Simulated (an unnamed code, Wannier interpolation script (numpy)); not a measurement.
# Strain and the Hall conductivities of CuPd, part 2 of 2

How sensitive is the Hall response of CuPd to the lattice?

unnamed code; LDA, plane waves, spinors with spin–orbit coupling; Wannier interpolation.

So far. Step 7 (Interpolation on dense meshes): The model follows the run's bands within 1.5 eV of the Fermi energy to 15 meV r.m.s. and 90 meV at worst, inside the 50 and 400 meV that were set as limits. Step 7 (Interpolation on dense meshes): On the meshes from coarse to fine the spin Hall component z:xy at 100 K reads 616, 616 and 622 (hbar/e) S/cm. The last step changes it by under 1 %, so at the Fermi energy the sum has settled for this model.

The database entry behind the starting cell differs from later determinations by our own check (about 0.35 % long), so it need not match the best structure at ambient conditions.

### 8. The state with spin–orbit coupling, the unnamed code

Level of this step: LDA plane-wave DFT on spinors with spin-orbit coupling, PAW potentials (unnamed code).

The cell is changed (volume strain +0.030, counted from the unstrained cell), and the chain is run anew.

The cell differs from the one that the last finished run ended in (a 3.047 → 3.018 Å, b 3.047 → 3.018 Å, c 3.047 → 3.018 Å).

input.yaml

```yaml
crystal:
  lattice:
    - [3.01758608, 0.0, 0.0]
    - [0.0, 3.01758608, 0.0]
    - [0.0, 0.0, 3.01758608]
  atoms:
    - { symbol: Cu, position: [0.0, 0.0, 0.0] }
    - { symbol: Pd, position: [0.5, 0.5, 0.5] }
kpoints:
  mp_grid: { grid: [7, 7, 7] }
  band_path:
    path:
      - [0.0, 0.0, 0.0]
      - [0.0, 0.5, 0.0]
      - [0.5, 0.5, 0.0]
      - [0.0, 0.0, 0.0]
      - [0.5, 0.5, 0.5]
      - [0.0, 0.5, 0.0]
    npoints: 15
scf:
  occupations: { method: fermi_dirac, width: 0.05 }
  n_extra_bands: 17
  max_iter: 120
hamiltonian:
  xc: lda
magnetization:
  noncollinear: true
  spin_orbit: true
output:
  write_bands: true
  eigenvalues: true
checkpoint:
  write: ck
```

On the command line:

```bash
$ dft run input.yaml --threads 2 --pin off --max-ram 5120MiB --backend cpu --events-out ev --progress --plain --runs-dir out
```

Numbers of over 12 decimals in the logs are rounded to 6 here.

What it wrote:

```text
[...]
Crystal: 2 atoms, lattice volume = 27.478 Å³
Basis set: ecut = 420 eV, 515 PW (Γ)
Bands: 54, of which v1, the nominal top of the filled ones, is band 37 counted from 1 (36 counted from 0)
Symmetry: 48 space group operations + 48 with time reversal
[...]
k-points: 20 of 343
Projection manifold: j_resolved (fully-relativistic pseudo-atomic orbitals)
[...]
k-point 0: bands = [... 33 lower, 16.6495, 16.6495, 16.6495, 16.9268, 16.9268, 25.2572, 25.2572, 25.7618, ... 13 higher]
  k-point 1: bands = [... 33 lower, 16.3272, 16.4298, 16.4298, 16.7137, 16.7137, 23.5999, 23.5999, 26.1891, ... 13 higher]
  k-point 2: bands = [... 33 lower, 15.8013, 16.0422, 16.0422, 16.3755, 16.3755, 20.5356, 20.5356, 28.1129, ... 13 higher]
  k-point 19: bands = [... 33 lower, 16.5744, 16.5917, 16.5917, 21.9675, 21.9675, 23.4141, 23.4141, 24.0414, ... 13 higher]
[key lines of the parts left out:]
SCF converged after 9 iterations
Magnetization: |M| = 0.0000 μB,  M = (+0.0000, +0.0000, +0.0000) μB
Free energy (F): -13402.753192 eV
Fermi energy:    16.848240 eV
```

The job ended after 9.1 s (2 threads of Arm Neoverse V2, shared host; peak memory 0.43 GiB).

Numbers from this step:

```
Fermi energy : 16.85 eV
```

The run, held to time reversal, converged; its Fermi energy lies at 16.85 eV on this program's zero.

### 9. Wannier functions

The Wannier step is made anew for this run.

Trial orbitals: Cu 4s, Cu 4p, Cu 3d, Pd 5s, Pd 5p and Pd 4d (36 spinor functions). The windows are counted from the Fermi energy of the run before: outer to 43.4 eV above it, frozen to 3.0 eV.

input.yaml, the sections that differ from step 8:

```yaml
kpoints:
  mp_grid: { grid: [7, 7, 7] }
checkpoint:
  read: ck
output:
  wannier:
    kmesh: [5, 5, 5]
    projections:
      - { species: Cu, l: s, shell: 4 }
      - { species: Cu, l: p, shell: 4 }
      - { species: Cu, l: d, shell: 3 }
      - { species: Pd, l: s, shell: 5 }
      - { species: Pd, l: p, shell: 5 }
      - { species: Pd, l: d, shell: 4 }
    seedname: w
    disentanglement: { window: [9.1, 60.22], frozen_window: [9.1, 19.85] }
# crystal, scf, hamiltonian, magnetization: as in step 8
```

What it wrote:

```text
[...]
Crystal: 2 atoms, lattice volume = 27.478 Å³
Basis set: ecut = 420 eV, 515 PW (Γ)
Bands: 54, of which v1, the nominal top of the filled ones, is band 37 counted from 1 (36 counted from 0)
Symmetry: 48 space group operations + 48 with time reversal
[...]
k-points: 20 of 343
Projection manifold: j_resolved (fully-relativistic pseudo-atomic orbitals)
[...]
k-point 0: bands = [... 33 lower, 16.6495, 16.6495, 16.6495, 16.9268, 16.9268, 25.2572, 25.2572, 25.7618, ... 13 higher]
  k-point 1: bands = [... 33 lower, 16.3272, 16.4298, 16.4298, 16.7136, 16.7136, 23.5999, 23.5999, 26.1891, ... 13 higher]
  k-point 2: bands = [... 33 lower, 15.8012, 16.0422, 16.0422, 16.3755, 16.3755, 20.5356, 20.5356, 28.1129, ... 13 higher]
  k-point 19: bands = [... 33 lower, 16.5743, 16.5916, 16.5916, 21.9675, 21.9675, 23.4141, 23.4141, 24.0414, ... 13 higher]
[key lines of the parts left out:]
SCF converged after 3 iterations
Magnetization: |M| = 0.0000 μB,  M = (+0.0000, +0.0000, +0.0000) μB
Free energy (F): -13402.753192 eV
Fermi energy:    16.848206 eV
```

Wall time 21 s (2 threads); peak memory 0.89 GiB.

The run warns that some states missed the solver's threshold; the test on the path below shows whether that reached the model.

The run wrote the overlaps, projections and energies for the next step.

### 10. Interpolation on dense meshes

The script again builds its own model from the overlaps and sums it.

berry.in

```
seed = w
model = projections
fermi_energy = 16.84824
temperature = 100
threads = 2
electrons = 21
meshes = 20 20 20  45 45 45  70 70 70
reduce_mesh = true
outer_window = 9.1 60.14
frozen_window = 9.1 19.85
subspace_iterations = 15
spread_steps = 150
start = atomic
l_leaves_out = 2 5  # p shells of the metals
broadening = 0.2
bands_file = bands.tsv
path = 0 0 0  0 0.5 0  0.5 0.5 0  0 0 0  0.5 0.5 0.5  0 0.5 0
check_window = 1.5
```

On the command line:

```bash
$ python berry.py berry.in
```

What it wrote:

```text
Wannier interpolation of Berry-phase quantities

 bands 88, functions 36, k-points 125 (5 5 5), neighbours 6
 states in the outer window: 64 to 70; frozen: 20 to 24
 subspace: Omega_I = 21.8930 A^2 after 15 iterations; least singular value of the projections 5.61e-02; spread descent 48 steps; share on the trial orbitals 0.9905
 total spread 35.6595 A^2
   n      centre (A)                     spread (A^2)
   1    0.0000    0.0000    0.0000     1.2727
   2    0.0000    0.0000    0.0000     1.2727
   3    0.0000    0.0000    0.0000     1.4904
   4    0.0000    0.0000    0.0000     1.4904
   5    0.0000    0.0000    0.0000     1.4905
   6    0.0000    0.0000    0.0000     1.4905
[...]
sums are averaged over 96 operations of the point group (48 with time reversal)
 Fermi level of the model for 21 electrons at 100 K: 16.8384 eV (-10 meV from the typed one)

 bands on the path within 1.5 eV of the Fermi level: miss against the run's own, r.m.s. 15.6 meV, largest 88 meV (1480 levels)
 model ready after 15 s

 anomalous Hall conductivity at the Fermi level (S/cm)
   mesh            T = 0: yz          zx          xy    |  T: yz          zx          xy       seconds   points summed
   20   20   20          0.0         0.0         0.0  |         0.0         0.0         0.0      10.2      8000
   45   45   45          0.0         0.0         0.0  |         0.0         0.0         0.0       5.7      4375
   70   70   70          0.0         0.0         0.0  |         0.0         0.0         0.0      18.5     15000
 mesh 20 20 20: spin Hall z:xy x:yz y:zx     608.9     608.9     608.9; orbital    -124.8    -124.8    -124.8; Nernst   0.000   0.000   0.000
 mesh 45 45 45: spin Hall z:xy x:yz y:zx     639.3     639.3     639.3; orbital    -158.8    -158.8    -158.8; Nernst   0.000   0.000   0.000
 mesh 70 70 70: spin Hall z:xy x:yz y:zx     640.7     640.7     640.7; orbital    -113.9    -113.9    -113.9; Nernst   0.000   0.000   0.000
 largest part removed by the averaging on the shifted mesh 20 20 20 (noise of model and mesh): ahc 0, shc 72, ohc 92

 at the Fermi level, T = 100 K: states below 21.004, density of states 1.509 /eV a cell
[...]
plasma energies xx yy zz (eV):    5.256    5.256    5.256
[...]
spin Hall conductivity ((hbar/e) S/cm); rows current, columns field
   x         0.0        0.0        0.0
             0.0        0.0      640.7
             0.0     -640.7        0.0
   y         0.0        0.0     -640.7
             0.0        0.0        0.0
           640.7        0.0        0.0
   z         0.0      640.7        0.0
          -640.7        0.0        0.0
             0.0        0.0        0.0
 orbital (atom-centred) Hall conductivity ((hbar/e) S/cm); rows current, columns field
   x         0.0        0.0        0.0
             0.0        0.0     -113.9
             0.0      113.9        0.0
   y         0.0        0.0      113.9
             0.0        0.0        0.0
          -113.9        0.0        0.0
   z         0.0     -113.9        0.0
           113.9        0.0        0.0
             0.0        0.0        0.0
[...]
done after 49 s
```

Elapsed: 50 s, on 2 threads; peak memory 0.57 GiB; 86 s of CPU time.

The model follows the run's bands within 1.5 eV of the Fermi energy to 16 meV r.m.s. and 88 meV at worst, inside the 50 and 400 meV that were set as limits.

On the meshes from coarse to fine the spin Hall component z:xy at 100 K reads 609, 639 and 641 (hbar/e) S/cm. The last step changes it by under 1 %, so at the Fermi energy the sum has settled for this model.

### 11. The runs together

```
                 run  spin Hall conductivity ((hbar/e) S/cm)  miss along the path near the Fermi energy, r.m.s. (eV)  core-minutes
          unstrained                                     675                                                  0.0164           2.6
volume strain +0.060                                     622                                                  0.0153           2.7
volume strain +0.030                                     641                                                  0.0156           2.7
```

The runs together, line z:xy. The spin Hall conductivity, z:xy by shift of the Fermi energy, zero at the neutral filling; values in (hbar/e) S/cm:

```
shift of the Fermi energy (eV)  unstrained  volume strain +0.060  volume strain +0.030
                          -1.4        -104                  -223                  -178
                          -1.2         207                  -439                  -204
                          -1.0        1015                  1252                  1141
                          -0.8        1013                  1417                  1229
                          -0.6         514                   665                   624
                          -0.4         862                   838                   853
                          -0.2         978                  1000                   987
                           0.0         675                   622                   641
                           0.2         300                   297                   299
                           0.4         224                   222                   223
                           0.6         175                   175                   176
                           0.8         132                   136                   136
                           1.0        48.9                  59.5                  56.9
                           1.2        56.5                  36.6                  54.0
                           1.4        54.2                  44.4                  52.8
```

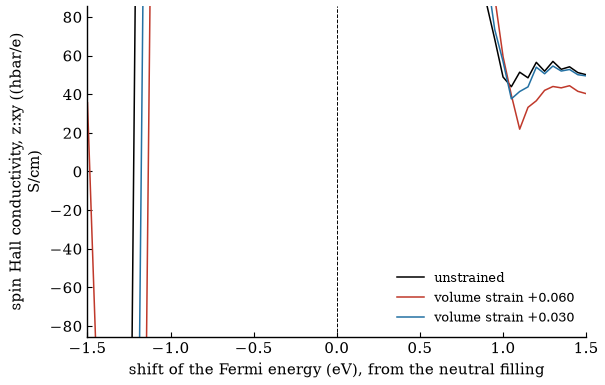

Spin Hall conductivity, z:xy against shift of the Fermi energy.

The three components z:xy, x:yz and y:zx, in (ħ/e) S/cm:

```
                 run  z:xy  x:yz  y:zx
          unstrained   675   675   675
volume strain +0.060   622   622   622
volume strain +0.030   641   641   641
```

### 12. Summary of results

```yaml
spin_hall_conductivity_z_xy_unstrained: 675 (hbar/e) S/cm
spin_hall_conductivity_z_xy_volume_strain_plus_0p060: 622 (hbar/e) S/cm
spin_hall_conductivity_z_xy_volume_strain_plus_0p030: 641 (hbar/e) S/cm
```

In words: The three components, equal by symmetry, span 622 to 675 (ħ/e) S/cm over the 3 runs whose values stand. Atoms moved with the cell and were not relaxed. The key l_leaves_out is set in some of the runs alone, so the orbital Hall values in their logs rest on different operators. Only the intrinsic part is computed; wherever there are carriers, scattering adds side-jump and skew parts of either sign.

[Logs and program files are shortened in this print: banners, set-up blocks, solver, clock and traceback lines can be left out without a mark of their own.]

[Logs are printed without paths, hosts, clocks, repeated set-up lines and the standing remarks that a program may print on its own settings, such as how far it seeks lower states.]

[Hosts, paths, dates, database ids (printed as entryN), source tags and the programs' standing remarks are cut or masked in the printed files.]

[Where a cell is said to come from a database of computed structures, the database is the Materials Project.]

[Lattice constants of own cells that a recipe calls measured were typed without a cited source.]
